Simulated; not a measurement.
**Ti: response to strain**

Aim: deform Ti (z strained by -3 % at fixed volume) and compute stress, forces and field gradients with LAPW, PAW and all-electron datasets made for the crystal.

Program: an electronic-structure code. Level of theory: DFT PBE, scalar-relativistic. These are calculated values, not measurements.

## Step 1: Starting point

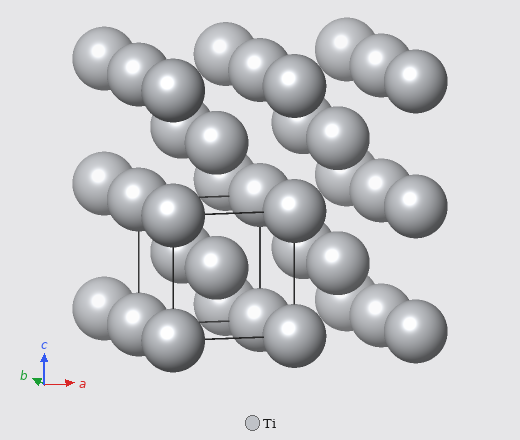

Start, viewed slightly off an axis; titanium light grey. 2×2×2 cells are drawn. Atoms on the faces are drawn again on the opposite ones. The cell drawn here is the conventional one.

Structure file:

```xyz
1
Lattice="-1.6410 1.6410 1.6410 1.6410 -1.6410 1.6410 1.6410 1.6410 -1.6410" Properties=species:S:1:pos:R:3 pbc="T T T"
Ti    0.0000    0.0000    0.0000
```

## Step 2: After the deformation

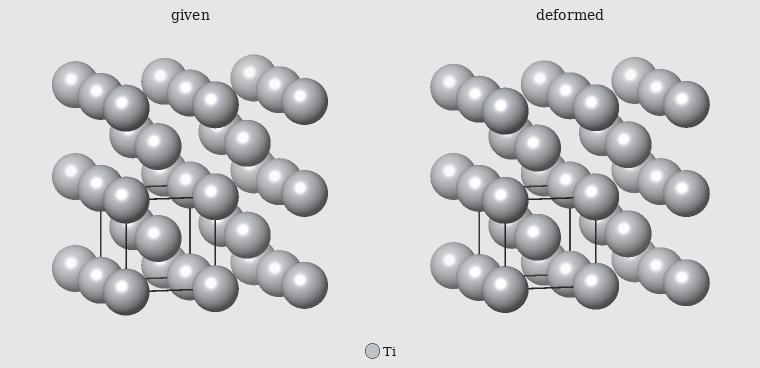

Given and deformed, at one scale.

Space group Im-3m before, I4/mmm after.

## Step 3: LAPW, all electrons

File input.yaml:

```yaml
crystal:
  lattice:
    - [-1.6661830569, 1.6661830569, 1.59177]
    - [1.6661830569, -1.6661830569, 1.59177]
    - [1.6661830569, 1.6661830569, -1.59177]
  atoms:
    - { symbol: Ti, position: [0.0, 0.0, 0.0] }
kpoints:
  mp_grid: { grid: [17, 17, 17] }
scf:
  occupations: { method: fermi_dirac, width: 0.08 }
hamiltonian:
  xc: pbe
  pseudopotentials: { kind: all_electron, lapw: { basis_error: 0.001 } }
output:
  forces: true
  stress: true
  eigenvalues: true
```

Standard output, cut to the lines that bear on the results:

```text
LAPW: plane waves up to 7.723 Å⁻¹, error target 1.0e-3 eV per atom; small_component_spin mean_spin; Ti in spheres of 1.422 Å, 12 of its electrons in bands, Dirac shells []
[...]
Pseudopotentials: kind: all_electron
Pseudopotential: Ti, LAPW, valence charge 12, Koelling and Harmon's equation, gaussian nucleus
Functional definition: PBE
[...]
Crystal: 1 atoms, lattice volume = 17.676 Å³
Basis set: ecut = 227.26001577682118 eV, 139 PW (Γ), exchange–correlation at level 2
Bands: 10, of which v1, the nominal top of the filled ones, is band 6 counted from 1 (5 counted from 0)
Symmetry: 16 space group operations
Space group: I4/mmm (ITA 139), of the structure as read, at distance tolerance 2.6e-5 Å
k-points: 405 of 4913
[...]
SCF iter   1: F=—  HF=-23233.407043 eV  |F-HF|=—  |Δ(HF+E_count)|=         —  Δρ=2.35e-2  dr2=7.40e-2  ethr=6.11e-4  ⟨swp⟩=2.7  Hψ=29794  notcnv=0
[...]
SCF iter   6: F=-23233.243321 eV  HF=-23233.243321 eV  |F-HF|=9.17e-9  |Δ(HF+E_count)|=   4.25e-7  Δρ=3.05e-6  dr2=1.02e-9  ethr=9.78e-10  ⟨swp⟩=2.4  Hψ=12246  notcnv=0
[...]
SCF converged after 6 iterations
Free energy (F): -23233.243321 eV
[...]
E sigma→0 (E₀):  -23233.218125 eV
Entropy (-TS):   -0.050393 eV (-50.393 meV/atom)
Fermi energy:    13.268838 eV
[...]
--- Forces (eV/Å), atoms counted from 1 ---
  atom   1  Ti    -0.00000000    -0.00000000    -0.00000000
[...]
--- Stress (GPa, compression-positive) ---
       -1.772317      -0.000000      -0.000000
       -0.000000      -1.772317      -0.000000
       -0.000000      -0.000000      -3.108047
  P = ⅓ Tr σ = -2.2176 GPa (-22.176 kbar)
--- Band table (eV; the first three rows and the last of 405) ---
  k-point 0: bands = ["-43.2662", "-19.1586", "-19.1557", "-19.1557", "7.3695", "14.0272", "14.3569", "14.3569", "15.7519", "16.1383"]
[...]
```

Run time: 17 s. Hardware: 1 thread, shared host.

Result: pressure -2.22 GPa; no gap.

## Step 4: PAW on the default files

Changes to input.yaml since step 3:

```diff
@@ -13,3 +13,3 @@
   xc: pbe
-  pseudopotentials: { kind: all_electron, lapw: { basis_error: 0.001 } }
+  pseudopotentials: { kind: paw }
 output:
@@ -18 +18,2 @@
   eigenvalues: true
+  efg: { contact_densities: true }
```

Standard output, cut to the lines that bear on the results:

```text
[...]
Pseudopotentials: kind: paw
Pseudopotential: Ti, paw, valence charge 12, recommended cutoff 420 eV (normal)
[... 1 set-up line as earlier in the session ...]
[...]
Crystal: 1 atoms, lattice volume = 17.676 Å³
Basis set: ecut = 420 eV, 353 PW (Γ), exchange–correlation on 40×40×40 points (8 copies of the dense FFT grid, shifted against one another)
Bands: 10, of which v1, the nominal top of the filled ones, is band 6 counted from 1 (5 counted from 0)
[... 2 set-up lines as earlier in the session ...]
k-points: 405 of 4913
[...]
SCF iter   1: F=—  HF=-2499.579685 eV  |F-HF|=—  |Δ(HF+E_count)|=         —  Δρ=2.24e-3  dr2=7.99e-4  ethr=1.77e-3  ⟨swp⟩=4.4  Hψ=21608  notcnv=0
[...]
SCF iter   6: F=-2499.579439 eV  HF=-2499.579439 eV  |F-HF|=2.90e-10  |Δ(HF+E_count)|=  2.56e-10  Δρ=1.57e-6  dr2=4.80e-10  ethr=8.05e-11  ⟨swp⟩=1.1  Hψ=12569  notcnv=0
[...]
SCF converged after 6 iterations
Free energy (F): -2499.579439 eV
[...]
E sigma→0 (E₀):  -2499.554242 eV
Entropy (-TS):   -0.050394 eV (-50.394 meV/atom)
Fermi energy:    12.862614 eV
[...]
--- Forces (eV/Å), atoms counted from 1 ---
  atom   1  Ti    -0.00000000    -0.00000000    -0.00000000
[...]
--- Stress (GPa, compression-positive) ---
       -1.768705       0.000000       0.000000
        0.000000      -1.768705       0.000000
        0.000000      -0.000000      -3.095318
  P = ⅓ Tr σ = -2.2109 GPa (-22.109 kbar)
--- PAW observables at the nuclei: V_zz in 10²¹ V/m², potentials from the cell's mean, atoms counted from 1 ---
  atom   1  Ti V_zz =    +0.101797   η = 0.0000   by run symmetry: allowed
            electrostatic potential = -2530.922228 V   contact ρ = 56790.535682 e/Å³
--- Band table (eV; the first three rows and the last of 405) ---
  k-point 0: bands = ["-43.6709", "-19.5630", "-19.5599", "-19.5599", "6.9625", "13.6205", "13.9502", "13.9502", "15.3454", "15.7321"]
[...]
```

Wall time 4.9 s (1 thread, shared host).

Result: pressure -2.21 GPa; no gap; Vzz Ti 0.10 (η = 0.00) (10²¹ V/m²).

## Step 5: Datasets made for this crystal

Changes to input.yaml since step 4:

```diff
@@ -13,3 +13,3 @@
   xc: pbe
-  pseudopotentials: { kind: paw }
+  pseudopotentials: { kind: all_electron, datasets: crystal }
 output:
```

Standard output, cut to the lines that bear on the results:

```text
[...]
band count auto-derived: 7 (N_el = 4.0; filled up to band 2; 6 by the electrons, moments and atoms)
[...]
[... 1 set-up line as earlier in the session ...]
Pseudopotential: Ti, paw, valence charge 12, recommended cutoff 260 eV (normal), Koelling and Harmon's equation, gaussian nucleus
[... 1 set-up line as earlier in the session ...]
[...]
Crystal: 1 atoms, lattice volume = 17.676 Å³
Basis set: ecut = 260 eV, 169 PW (Γ), exchange–correlation on 30×30×30 points (8 copies of the dense FFT grid, shifted against one another)
Bands: 7, of which v1, the nominal top of the filled ones, is band 2 counted from 1 (1 counted from 0)
[... 2 set-up lines as earlier in the session ...]
k-points: 405 of 4913
[...]
SCF iter   1: F=—  HF=-23233.462945 eV  |F-HF|=—  |Δ(HF+E_count)|=         —  Δρ=5.83e-2  dr2=6.46e-1  ethr=1.62e-2  ⟨swp⟩=2.1  Hψ=17528  notcnv=0
[...]
Fermi energy:    13.268743 eV
[...]
  The terms above E_closure are by the made datasets' own strengths, without shells solved beside the bands.
--- Forces (eV/Å), atoms counted from 1 ---
  atom   1  Ti     0.00000000     0.00000000     0.00000000
[...]
--- Stress (GPa, compression-positive) ---
       -1.771948       0.000000      -0.000000
        0.000000      -1.771948       0.000000
       -0.000000       0.000000      -3.107769
  P = ⅓ Tr σ = -2.2172 GPa (-22.172 kbar)
  It holds what live shells' own plane waves past their cutoff add
--- PAW observables at the nuclei: V_zz in 10²¹ V/m², potentials from the cell's mean, atoms counted from 1 ---
  atom   1  Ti V_zz =    +0.102041   η = 0.0000   by run symmetry: allowed
            electrostatic potential = -2530.854269 V   contact ρ = 56837.930583 e/Å³
--- Band table (eV; the first three rows and the last of 405) ---
  k-point 0: bands = ["7.3695", "14.0270", "14.3568", "14.3568", "15.7518"]
[...]
```

Wall time 11 s (1 thread, shared host).

Result: pressure -2.22 GPa; no gap; Vzz Ti 0.10 (η = 0.00) (10²¹ V/m²).

## Step 6: Stress and forces compared

Stress (GPa, compression positive):

```tsv
method	xx	yy	zz	yz	xz	xy
LAPW	-1.77	-1.77	-3.11	0.00	0.00	0.00
PAW	-1.77	-1.77	-3.10	0.00	0.00	0.00
crystal datasets	-1.77	-1.77	-3.11	0.00	0.00	0.00
```

| method | pressure (GPa) | Vzz Ti (10²¹ V/m²) | SCF cycles, all passes | time |
| --- | --- | --- | --- | --- |
| LAPW | -2.22 | – | 6 | 17 s |
| PAW | -2.21 | 0.10 | 6 | 4.9 s |
| crystal datasets | -2.22 | 0.10 | 7 | 11 s |

## Step 7: What came out

```
                                 quantity                                              value
                                 pressure  LAPW -2.22, PAW -2.21, crystal datasets -2.22 GPa
largest shear or deviatoric stress (LAPW)                                           0.89 GPa
```

**Reading.** The largest part of the stress beyond the pressure is 0.89 GPa in size, in the zz component. No run of the undeformed cell stands beside it, so the pressure holds what the given cell had before the change. PAW: stress within 0.01 GPa of LAPW. Crystal datasets: stress within 0.01 GPa of LAPW.
